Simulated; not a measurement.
# Run report: CdCo₂, geometry relaxation (part 1 of 2)

CdCo₂ (I4/mmm, 3 atoms in the cell), computed with DFT PBEsol, scalar-relativistic, plane waves, PAW, spin-polarised.

The structure was made by swapping elements on the sites of another compound; it need not be a known phase. It belongs to a series of runs on one base structure; here: Ba -> Co on all its sites, cell and atoms relaxed. Figures and captions count atoms from 1; the log counts them from 0 in places.

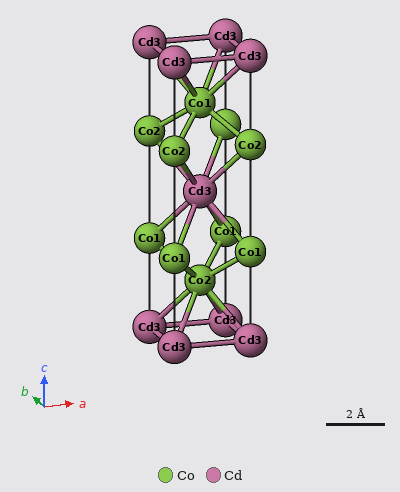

Fig. 1: The starting structure (ball-and-stick view of the cell 2 times as large as that of the calculation, set on its symmetry axes, seen slightly off an axis; atoms are numbered from 1 in the order of the input). An atom can appear more than once, as a periodic image.

**Results in brief**

- outcome: converged
- space group (tolerance 0.01 Å): I4/mmm (139)
- electrons treated: 54
- free energy: −18369.4138 eV
- Fermi energy: 18.295 eV
- gap on the k-point mesh: none (metallic)
- net moment of the cell: 2.97 μB
- integrated absolute moment: 3.37 μB
- pressure: −0.01 GPa
- final volume: 39.62 Å³
- largest force (length of the vector) at the end: 0.003 eV/Å
- final cell: a = 5.583 Å, b = 5.583 Å, c = 5.583 Å, α = 151.47°, β = 151.47°, γ = 40.79°
- hardware: 1 thread of Intel Xeon @ 2.50GHz (Skylake/Cascade Lake), 16 GiB of memory available, shared host
- wall time: 11 min
- peak memory: 1.5 GiB

**The input**
```yaml
crystal:
  lattice:
    - [-1.3907584577, 1.3907584577, 5.133169751]
    - [1.3907584577, -1.3907584577, 5.133169751]
    - [1.3907584577, 1.3907584577, -5.133169751]
  atoms:
    - { symbol: Co, position: [0.3119188419, 0.3119188419, 0.0], spin: 1.75 }
    - { symbol: Co, position: [0.6880811581, 0.6880811581, 0.0], spin: 1.75 }
    - { symbol: Cd, position: [0.0, 0.0, 0.0] }
basis:
  ecutwfc: 420
kpoints:
  mp_grid: { grid: [20, 20, 20] }
hamiltonian:
  xc: pbesol
scf:
  occupations: { method: gaussian, width: 0.1 }
output:
  forces: true
  stress: true
  eigenvalues: true
  populations: true
magnetization:
  spin_polarized: true
relax:
  adjacent_minimum: "off"
  f_tol: 0.01
  max_steps: 60
  cell: { stress_tol: 0.1 }
```

Run as:
```bash
dft run input.yaml --threads 1 --pin off --max-ram 2560MiB --backend cpu --events-out ev --progress --plain --runs-dir out
```

**Output**
```
basis.fft_grid_basis auto: the FFT boxes are laid along the combinations [[1, 0, 1], [0, 1, 1], [0, 0, 1]] of the cell's own vectors, 2.782, 2.782 and 5.497 Å long. The dense box has 20×20×40 points. Along the cell's own vectors, as sized, it would have 40×40×40, 4.00 times as many. Of the 16 symmetry operations that the crystal satisfies within crystal.symmetry.tolerance (time reversal apart; of a slab, those that keep its plane) the dense box along the cell's own vectors carries 16, and the one as laid loses 12 of those. basis.fft_grid_basis: typed keeps the cell's own vectors: state it where this run's energies or levels are differenced outside the engine with another run's, or held beside a run that keeps those vectors.
Engine: dft, x86_64-unknown-linux-gnu
Pseudopotentials: kind: paw
Pseudopotential: Co, paw, valence charge 17, recommended cutoff 420 eV (normal), Co.paw
Pseudopotential: Cd, paw, valence charge 20, recommended cutoff 420 eV (normal), Cd.paw
Functional definition: PBEsol
  exchange = pbesol_x
  correlation = pbesol_c
Crystal: 3 atoms, lattice volume = 39.714 Å³
Basis set: ecut = 420 eV, 797 PW (Γ), FFT grids on a1+a3, a2+a3, a3, exchange–correlation on 40×40×80 points (8 copies of the dense FFT grid, shifted against one another)
Bands: 35, of which v1, the nominal top of the filled ones, is band 27 counted from 1 (26 counted from 0)
Symmetry: 16 space group operations
Space group: I4/mmm (ITA 139), of the structure as read, at distance tolerance 3.4e-5 Å
Magnetic group: BNS 139.531 (UNI 1191), of the structure as read, at distance tolerance 3.4e-5 Å
k-points: 641 of 8000
Non-local potential: Co, projectors of the file, l = 0: 3, l = 1: 2, l = 2: 3, l = 3: 1
Non-local potential: Cd, projectors of the file, l = 0: 3, l = 1: 2, l = 2: 2, l = 3: 1
PAW form: soft (Blöchl's): semilocal exchange-correlation on the pseudo side does not see the compensation charge
PAW frozen core: Co, regenerated for the run's functional, and the local potential with it (the file was generated under x = pbe(κ = 0.804, μ = 0.2195149727645171), c = pbe(β = 0.06672455060314922))
PAW frozen core: Cd, regenerated for the run's functional, and the local potential with it (the file was generated under x = pbe(κ = 0.804, μ = 0.2195149727645171), c = pbe(β = 0.06672455060314922))
PAW one-centre angular grid: Co, 590 points (default); XC on 64 Gauss nodes
PAW one-centre angular grid: Cd, 590 points (default); XC on 64 Gauss nodes
Initial density: superposition of atomic densities (chi_scale 0.1, normalization cell)
Starting moments: Σ|m| = 3.5 μB on 2 of 3 sites
Initial wavefunctions: pseudopotential atomic-orbital guess
Functional: x = pbesol(κ = 0.804, μ = 0.12345679012345678), c = pbesol(β = 0.046)
SCF iter   1: F=—  HF=-18368.564043 eV  |F-HF|=—  |Δ(HF+E_count)|=         —  Δρ=5.55e-2 (↑3.06e-2 ↓5.55e-2)  dr2=4.73e0  dr2_m=1.80e-1  M=3.319 μB ∫|m|=3.528 μB  β_m=0.30  ethr=3.10e-3  ⟨swp⟩=5.4  Hψ=151133  notcnv=0  defer=555
Mixer restart at iter 1: flushing history
preconditioner: auto → Kerker (q_TF=auto, 2.872 Å⁻¹)  [metal: Δε(μ)=0.002 eV  Ē_g=10.190 eV  σ=0.100 eV  W_gap=0.01  n_scr=12 (ndim 8)  ℏωp=32.3 eV  f_vac=0.000  D(μ)=2.52/eV (n_scr^D=24)]
spin=Collinear: Kerker preconditioning applied to the charge; magnetization (m = ρ↑ − ρ↓) channel mixes plain (no charge-response kernel on spin).
SCF iter   2: F=—  HF=-18368.624951 eV  |F-HF|=—  |Δ(HF+E_count)|=   6.09e-2  Δρ=2.90e-2 (↑2.75e-2 ↓2.90e-2)  dr2=3.54e0  dr2_m=8.55e-2  M=3.258 μB ∫|m|=3.505 μB  β_m=0.52  ethr=3.10e-3  ⟨swp⟩=2.0  Hψ=62011  notcnv=0  defer=2797
SCF iter   3: F=—  HF=-18369.628355 eV  |F-HF|=—  |Δ(HF+E_count)|=    1.00e0  Δρ=1.64e-2 (↑1.33e-2 ↓1.64e-2)  dr2=1.72e0  dr2_m=4.10e-3  M=3.124 μB ∫|m|=3.443 μB  β_m=0.70  ethr=3.10e-3  ⟨swp⟩=2.6  Hψ=66198  notcnv=0  defer=2798
SCF iter   4: F=—  HF=-18369.526414 eV  |F-HF|=—  |Δ(HF+E_count)|=   1.02e-1  Δρ=1.87e-2 (↑9.45e-3 ↓1.87e-2)  dr2=6.65e-1  dr2_m=1.04e-2  M=2.963 μB ∫|m|=3.347 μB  β_m=0.74  ethr=3.10e-3  ⟨swp⟩=2.2  Hψ=62304  notcnv=0  defer=2756
SCF iter   5: F=—  HF=-18369.334751 eV  |F-HF|=—  |Δ(HF+E_count)|=   1.92e-1  Δρ=1.67e-2 (↑1.67e-2 ↓1.62e-2)  dr2=2.46e-1  dr2_m=6.42e-4  M=2.931 μB ∫|m|=3.312 μB  β_m=0.87  ethr=1.23e-3  ⟨swp⟩=2.7  Hψ=69310  notcnv=0  defer=2765
SCF iter   6: F=—  HF=-18369.416329 eV  |F-HF|=—  |Δ(HF+E_count)|=         —  Δρ=1.36e-2 (↑8.04e-3 ↓1.36e-2)  dr2=1.10e-1  dr2_m=3.38e-3  M=3.013 μB ∫|m|=3.385 μB  β_m=0.87  ethr=4.55e-4  ⟨swp⟩=2.0  Hψ=61916  notcnv=0  defer=2804
Mixer restart at iter 6: flushing history
SCF iter   7: F=—  HF=-18369.449627 eV  |F-HF|=—  |Δ(HF+E_count)|=   3.33e-2  Δρ=1.41e-2 (↑1.41e-2 ↓9.56e-3)  dr2=9.44e-2  dr2_m=1.97e-3  M=3.028 μB ∫|m|=3.401 μB  β_m=0.66  ethr=2.04e-4  ⟨swp⟩=2.1  Hψ=85848  notcnv=0  defer=2804
SCF iter   8: F=—  HF=-18369.412159 eV  |F-HF|=—  |Δ(HF+E_count)|=   3.75e-2  Δρ=2.90e-3 (↑2.90e-3 ↓1.13e-3)  dr2=1.56e-3  dr2_m=6.63e-4  M=3.034 μB ∫|m|=3.407 μB  β_m=0.83  ethr=1.75e-4  ⟨swp⟩=2.0  Hψ=73588  notcnv=0  defer=2780
SCF iter   9: F=—  HF=-18369.411368 eV  |F-HF|=—  |Δ(HF+E_count)|=   7.91e-4  Δρ=1.39e-3 (↑1.39e-3 ↓1.15e-3)  dr2=1.09e-3  dr2_m=6.27e-6  M=3.035 μB ∫|m|=3.407 μB  β_m=0.84  ethr=2.89e-6  ⟨swp⟩=2.0  Hψ=78666  notcnv=0  defer=2780
SCF iter  10: F=—  HF=-18369.411212 eV  |F-HF|=—  |Δ(HF+E_count)|=   1.56e-4  Δρ=6.32e-4 (↑4.97e-4 ↓6.32e-4)  dr2=2.50e-4  dr2_m=2.32e-6  M=3.033 μB ∫|m|=3.406 μB  β_m=0.92  ethr=2.02e-6  ⟨swp⟩=2.0  Hψ=63551  notcnv=0  defer=2780
SCF iter  11: F=—  HF=-18369.411180 eV  |F-HF|=—  |Δ(HF+E_count)|=   3.21e-5  Δρ=1.04e-4 (↑3.49e-5 ↓1.04e-4)  dr2=7.43e-6  dr2_m=6.12e-7  M=3.033 μB ∫|m|=3.405 μB  β_m=0.96  ethr=4.64e-7  ⟨swp⟩=2.0  Hψ=78103  notcnv=0  defer=2780
SCF iter  12: F=—  HF=-18369.411179 eV  |F-HF|=—  |Δ(HF+E_count)|=   9.84e-7  Δρ=2.09e-5 (↑1.01e-5 ↓2.09e-5)  dr2=1.02e-7  dr2_m=7.13e-8  M=3.033 μB ∫|m|=3.405 μB  β_m=0.98  ethr=1.38e-8  ⟨swp⟩=2.0  Hψ=55500  notcnv=0  defer=2780
SCF iter  13: F=—  HF=-18369.411179 eV  |F-HF|=—  |Δ(HF+E_count)|=   7.88e-9  Δρ=1.11e-5 (↑2.25e-6 ↓1.11e-5)  dr2=3.89e-8  dr2_m=1.07e-8  M=3.033 μB ∫|m|=3.405 μB  β_m=0.99  ethr=1.88e-10  ⟨swp⟩=2.3  Hψ=61341  notcnv=0  defer=2780
SCF iter  14: F=-18369.411179 eV  HF=-18369.411179 eV  |F-HF|=2.14e-8  |Δ(HF+E_count)|=   6.69e-9  Δρ=6.18e-6 (↑2.73e-6 ↓6.18e-6)  dr2=2.59e-8  dr2_m=1.22e-9  M=3.033 μB ∫|m|=3.405 μB  ethr=7.21e-11  ⟨swp⟩=7.9  Hψ=172410  notcnv=0
SCF 1 converged in 14 iterations: F = -18369.411179 eV  dr2 = 2.59e-8
  greatest PAW one-centre occupation: 1.002 electrons in one spin orbital (limit 2), on the Co atom at site 1 (counted from 0), in its partial waves of l = 1
relax step   1: F+E_penalty+E_count = -18369.41117905 eV  Δ(F+E_penalty+E_count) = +0.000e0 eV  max|allowed force component| = 1.379e-2 eV/Å  Δτ_max = 0.0000 Å  P = -0.137 GPa  Ω = 39.714 Å³  (14 SCF iters, dr2 threshold 1.00e-7 eV, accepted)
Crystal: 3 atoms, lattice volume = 39.692 Å³
Initial density: handed on by an earlier stage of this run
Starting moments: Σ|m| = 3.5 μB on 2 of 3 sites; this step starts from the density that it was given
Initial wavefunctions: those handed on with the density
iter 1 solved again at ethr=1.74e-7 eV; its pass at ethr=3.10e-3 eV (dr2=9.42e-5 eV) is discarded
SCF iter   1: F=—  HF=-18369.412063 eV  |F-HF|=—  |Δ(HF+E_count)|=         —  Δρ=6.22e-4 (↑6.22e-4 ↓4.28e-4)  dr2=7.82e-5  dr2_m=8.39e-5  M=3.023 μB ∫|m|=3.399 μB  β_m=0.65  ethr=1.74e-7  ⟨swp⟩=2.8  Hψ=211077  notcnv=0
preconditioner: auto → none  [metal: Δε(μ)=0.001 eV  Ē_g=10.966 eV  σ=0.100 eV  W_gap=0.00  n_scr=2 (ndim 8)  ℏωp=32.3 eV  f_vac=0.000  D(μ)=3.05/eV (n_scr^D=34)]
SCF iter   2: F=—  HF=-18369.412078 eV  |F-HF|=—  |Δ(HF+E_count)|=   1.56e-5  Δρ=4.83e-4 (↑2.11e-4 ↓4.83e-4)  dr2=1.71e-4  dr2_m=1.08e-5  M=3.023 μB ∫|m|=3.399 μB  β_m=0.41  ethr=1.45e-7  ⟨swp⟩=2.0  Hψ=78768  notcnv=0
SCF iter   3: F=—  HF=-18369.412056 eV  |F-HF|=—  |Δ(HF+E_count)|=   2.21e-5  Δρ=2.79e-4 (↑2.79e-4 ↓1.84e-4)  dr2=1.17e-5  dr2_m=1.68e-5  M=3.022 μB ∫|m|=3.398 μB  β_m=0.46  ethr=1.45e-7  ⟨swp⟩=2.6  Hψ=76042  notcnv=0
SCF iter   4: F=—  HF=-18369.412055 eV  |F-HF|=—  |Δ(HF+E_count)|=   1.15e-6  Δρ=7.55e-5 (↑7.55e-5 ↓7.29e-5)  dr2=6.61e-7  dr2_m=1.88e-6  M=3.021 μB ∫|m|=3.397 μB  β_m=0.49  ethr=2.17e-8  ⟨swp⟩=2.2  Hψ=57412  notcnv=0
SCF iter   5: F=—  HF=-18369.412055 eV  |F-HF|=—  |Δ(HF+E_count)|=   2.94e-7  Δρ=2.24e-5 (↑2.05e-5 ↓2.24e-5)  dr2=4.04e-8  dr2_m=1.59e-7  M=3.021 μB ∫|m|=3.397 μB  β_m=0.59  ethr=1.22e-9  ⟨swp⟩=2.1  Hψ=59690  notcnv=0
SCF iter   6: F=—  HF=-18369.412056 eV  |F-HF|=—  |Δ(HF+E_count)|=   2.56e-7  Δρ=1.00e-5 (↑2.81e-6 ↓1.00e-5)  dr2=3.36e-8  dr2_m=8.13e-9  M=3.021 μB ∫|m|=3.397 μB  β_m=0.58  ethr=7.48e-11  ⟨swp⟩=2.0  Hψ=66303  notcnv=0
SCF iter   7: F=-18369.412056 eV  HF=-18369.412056 eV  |F-HF|=1.40e-7  |Δ(HF+E_count)|=   9.40e-8  Δρ=1.72e-5 (↑4.07e-6 ↓1.72e-5)  dr2=1.62e-7  dr2_m=1.89e-8  M=3.021 μB ∫|m|=3.397 μB  ethr=6.23e-11  ⟨swp⟩=2.0  Hψ=128738  notcnv=0
SCF 2 converged in 7 iterations: F = -18369.412056 eV  dr2 = 1.62e-7
relax step   2: F+E_penalty+E_count = -18369.41205551 eV  Δ(F+E_penalty+E_count) = -8.765e-4 eV  max|allowed force component| = 1.969e-2 eV/Å  Δτ_max = 0.0007 Å  P = -0.075 GPa  Ω = 39.692 Å³  energy of the carried Pulay correction = +1.781e-5 eV  (7 SCF iters, dr2 threshold 3.00e-7 eV, accepted)
Crystal: 3 atoms, lattice volume = 39.689 Å³
Basis set: ecut = 420 eV, 789 PW (Γ), FFT grids on a1+a3, a2+a3, a3, exchange–correlation on 40×40×80 points (8 copies of the dense FFT grid, shifted against one another)
iter 1 solved again at ethr=6.89e-6 eV; its pass at ethr=3.10e-3 eV (dr2=3.72e-3 eV) is discarded
SCF iter   1: F=—  HF=-18369.412953 eV  |F-HF|=—  |Δ(HF+E_count)|=         —  Δρ=3.77e-3 (↑3.34e-3 ↓3.77e-3)  dr2=3.63e-3  dr2_m=4.04e-3  M=2.959 μB ∫|m|=3.356 μB  β_m=0.65  ethr=6.89e-6  ⟨swp⟩=2.3  Hψ=235868  notcnv=0
preconditioner: auto → none  [metal: Δε(μ)=0.002 eV  Ē_g=10.981 eV  σ=0.100 eV  W_gap=0.01  n_scr=2 (ndim 8)  ℏωp=32.3 eV  f_vac=0.000  D(μ)=2.99/eV (n_scr^D=34)]
SCF iter   2: F=—  HF=-18369.413764 eV  |F-HF|=—  |Δ(HF+E_count)|=   8.11e-4  Δρ=2.37e-3 (↑9.70e-4 ↓2.37e-3)  dr2=4.92e-3  dr2_m=7.67e-4  M=2.955 μB ∫|m|=3.352 μB  β_m=0.45  ethr=6.72e-6  ⟨swp⟩=2.0  Hψ=66063  notcnv=0
SCF iter   3: F=—  HF=-18369.412838 eV  |F-HF|=—  |Δ(HF+E_count)|=   9.26e-4  Δρ=1.73e-3 (↑1.73e-3 ↓9.64e-4)  dr2=1.17e-3  dr2_m=4.89e-4  M=2.954 μB ∫|m|=3.351 μB  β_m=0.45  ethr=6.72e-6  ⟨swp⟩=2.0  Hψ=65683  notcnv=0  defer=3
SCF iter   4: F=—  HF=-18369.412786 eV  |F-HF|=—  |Δ(HF+E_count)|=   5.16e-5  Δρ=6.10e-4 (↑2.36e-4 ↓6.10e-4)  dr2=1.72e-4  dr2_m=4.41e-5  M=2.955 μB ∫|m|=3.352 μB  β_m=0.40  ethr=2.17e-6  ⟨swp⟩=2.1  Hψ=62420  notcnv=0
SCF iter   5: F=—  HF=-18369.412739 eV  |F-HF|=—  |Δ(HF+E_count)|=   4.71e-5  Δρ=1.47e-4 (↑9.39e-5 ↓1.47e-4)  dr2=6.49e-6  dr2_m=4.07e-6  M=2.954 μB ∫|m|=3.351 μB  β_m=0.51  ethr=3.19e-7  ⟨swp⟩=2.0  Hψ=56344  notcnv=0
SCF iter   6: F=—  HF=-18369.412743 eV  |F-HF|=—  |Δ(HF+E_count)|=   3.74e-6  Δρ=6.09e-5 (↑2.72e-5 ↓6.09e-5)  dr2=8.12e-7  dr2_m=4.98e-7  M=2.954 μB ∫|m|=3.351 μB  β_m=0.57  ethr=1.20e-8  ⟨swp⟩=2.0  Hψ=63805  notcnv=0
SCF iter   7: F=—  HF=-18369.412744 eV  |F-HF|=—  |Δ(HF+E_count)|=   1.53e-6  Δρ=3.18e-5 (↑9.59e-6 ↓3.18e-5)  dr2=1.27e-7  dr2_m=1.42e-7  M=2.954 μB ∫|m|=3.351 μB  β_m=0.78  ethr=1.50e-9  ⟨swp⟩=2.0  Hψ=64252  notcnv=0
SCF iter   8: F=—  HF=-18369.412745 eV  |F-HF|=—  |Δ(HF+E_count)|=   7.97e-7  Δρ=2.56e-5 (↑7.54e-6 ↓2.56e-5)  dr2=3.85e-7  dr2_m=3.69e-8  M=2.955 μB ∫|m|=3.352 μB  β_m=0.87  ethr=2.36e-10  ⟨swp⟩=2.0  Hψ=78650  notcnv=0
SCF iter   9: F=-18369.412745 eV  HF=-18369.412745 eV  |F-HF|=8.62e-8  |Δ(HF+E_count)|=   3.28e-8  Δρ=1.24e-5 (↑4.61e-6 ↓1.24e-5)  dr2=9.88e-8  dr2_m=5.99e-9  M=2.955 μB ∫|m|=3.352 μB  ethr=2.36e-10  ⟨swp⟩=5.0  Hψ=148056  notcnv=0
the search or the solves at the SCF's close seem to have found levels that the self-consistency loop had missed (the run counts 1). By its estimate they hold under 1e-12 electrons; where the run keeps them, the occupations were computed again with them
SCF 3 converged in 9 iterations: F = -18369.412745 eV  dr2 = 9.88e-8
relax step   3: F+E_penalty+E_count = -18369.41274511 eV  Δ(F+E_penalty+E_count) = -6.896e-4 eV  max|allowed force component| = 1.066e-1 eV/Å  Δτ_max = 0.0126 Å  P = -0.605 GPa  Ω = 39.689 Å³  energy of the carried Pulay correction = +2.053e-5 eV  (9 SCF iters, dr2 threshold 3.00e-7 eV, accepted)
Crystal: 3 atoms, lattice volume = 39.497 Å³
iter 1 solved again at ethr=3.42e-6 eV; its pass at ethr=3.10e-3 eV (dr2=1.84e-3 eV) is discarded
SCF iter   1: F=—  HF=-18369.413706 eV  |F-HF|=—  |Δ(HF+E_count)|=         —  Δρ=1.90e-3 (↑9.65e-4 ↓1.90e-3)  dr2=1.87e-3  dr2_m=3.89e-4  M=2.964 μB ∫|m|=3.354 μB  β_m=0.65  ethr=3.42e-6  ⟨swp⟩=2.0  Hψ=198595  notcnv=0
preconditioner: auto → none  [metal: Δε(μ)=0.000 eV  Ē_g=11.002 eV  σ=0.100 eV  W_gap=0.00  n_scr=2 (ndim 8)  ℏωp=32.4 eV  f_vac=0.000  D(μ)=2.94/eV (n_scr^D=34)]
SCF iter   2: F=—  HF=-18369.413661 eV  |F-HF|=—  |Δ(HF+E_count)|=   4.56e-5  Δρ=1.62e-3 (↑1.62e-3 ↓9.83e-4)  dr2=1.49e-3  dr2_m=1.26e-4  M=2.968 μB ∫|m|=3.357 μB  β_m=0.36  ethr=3.42e-6  ⟨swp⟩=2.0  Hψ=78398  notcnv=0
SCF iter   3: F=—  HF=-18369.413252 eV  |F-HF|=—  |Δ(HF+E_count)|=   4.09e-4  Δρ=5.73e-4 (↑3.90e-4 ↓5.73e-4)  dr2=1.65e-5  dr2_m=7.18e-5  M=2.965 μB ∫|m|=3.354 μB  β_m=0.52  ethr=2.75e-6  ⟨swp⟩=2.0  Hψ=56651  notcnv=0
SCF iter   4: F=—  HF=-18369.413424 eV  |F-HF|=—  |Δ(HF+E_count)|=   1.72e-4  Δρ=2.52e-4 (↑1.24e-4 ↓2.52e-4)  dr2=4.11e-5  dr2_m=3.84e-6  M=2.962 μB ∫|m|=3.352 μB  β_m=0.55  ethr=3.05e-8  ⟨swp⟩=2.0  Hψ=78383  notcnv=0
SCF iter   5: F=—  HF=-18369.413474 eV  |F-HF|=—  |Δ(HF+E_count)|=   4.99e-5  Δρ=1.55e-4 (↑1.09e-4 ↓1.55e-4)  dr2=4.66e-6  dr2_m=5.38e-6  M=2.961 μB ∫|m|=3.351 μB  β_m=0.73  ethr=3.05e-8  ⟨swp⟩=2.5  Hψ=74155  notcnv=0
SCF iter   6: F=—  HF=-18369.413508 eV  |F-HF|=—  |Δ(HF+E_count)|=   3.41e-5  Δρ=1.64e-4 (↑6.83e-5 ↓1.64e-4)  dr2=1.59e-5  dr2_m=1.93e-6  M=2.960 μB ∫|m|=3.350 μB  β_m=0.73  ethr=8.63e-9  ⟨swp⟩=2.0  Hψ=78995  notcnv=0
SCF iter   7: F=—  HF=-18369.413522 eV  |F-HF|=—  |Δ(HF+E_count)|=   1.40e-5  Δρ=4.77e-5 (↑4.77e-5 ↓2.97e-5)  dr2=7.31e-7  dr2_m=3.20e-7  M=2.958 μB ∫|m|=3.348 μB  β_m=0.74  ethr=8.63e-9  ⟨swp⟩=2.0  Hψ=80096  notcnv=0
SCF iter   8: F=—  HF=-18369.413523 eV  |F-HF|=—  |Δ(HF+E_count)|=   6.81e-8  Δρ=1.35e-5 (↑1.35e-5 ↓6.71e-6)  dr2=1.11e-7  dr2_m=6.42e-9  M=2.958 μB ∫|m|=3.348 μB  β_m=0.76  ethr=1.35e-9  ⟨swp⟩=2.0  Hψ=75525  notcnv=0
iter 9 did not close the SCF: its close was put off until two iterations running show no level that it waits for move by more than its bar (scf_convergence_deferred on its scf_iter line)
SCF iter   9: F=-18369.413523 eV  HF=-18369.413523 eV  |F-HF|=2.24e-8  |Δ(HF+E_count)|=   3.76e-8  Δρ=5.61e-6 (↑3.62e-6 ↓5.61e-6)  dr2=2.57e-8  dr2_m=6.43e-10  M=2.958 μB ∫|m|=3.348 μB  β_m=0.83  ethr=2.06e-10  ⟨swp⟩=2.2  Hψ=130328  notcnv=0
iter 10 did not close the SCF: its close was put off until two iterations running show no level that it waits for move by more than its bar (scf_convergence_deferred on its scf_iter line)
SCF iter  10: F=-18369.413523 eV  HF=-18369.413523 eV  |F-HF|=8.08e-10  |Δ(HF+E_count)|=   3.03e-9  Δρ=1.19e-6 (↑4.96e-7 ↓1.19e-6)  dr2=9.30e-10  dr2_m=6.10e-11  M=2.958 μB ∫|m|=3.348 μB  β_m=0.90  ethr=4.76e-11  ⟨swp⟩=2.0  Hψ=104753  notcnv=0
SCF iter  11: F=-18369.413523 eV  HF=-18369.413523 eV  |F-HF|=2.18e-11  |Δ(HF+E_count)|=  1.02e-10  Δρ=2.53e-7 (↑1.02e-7 ↓2.53e-7)  dr2=3.62e-11  dr2_m=2.85e-12  M=2.958 μB ∫|m|=3.348 μB  ethr=1.72e-12  ⟨swp⟩=1.0  Hψ=94950  notcnv=0
SCF 4 converged in 11 iterations: F = -18369.413523 eV  dr2 = 3.62e-11
relax step   4: F+E_penalty+E_count = -18369.41352256 eV  Δ(F+E_penalty+E_count) = -7.775e-4 eV  max|allowed force component| = 5.249e-2 eV/Å  Δτ_max = 0.0087 Å  P = +0.557 GPa  Ω = 39.497 Å³  energy of the carried Pulay correction = +1.727e-4 eV  (11 SCF iters, dr2 threshold 3.00e-7 eV, accepted)
```
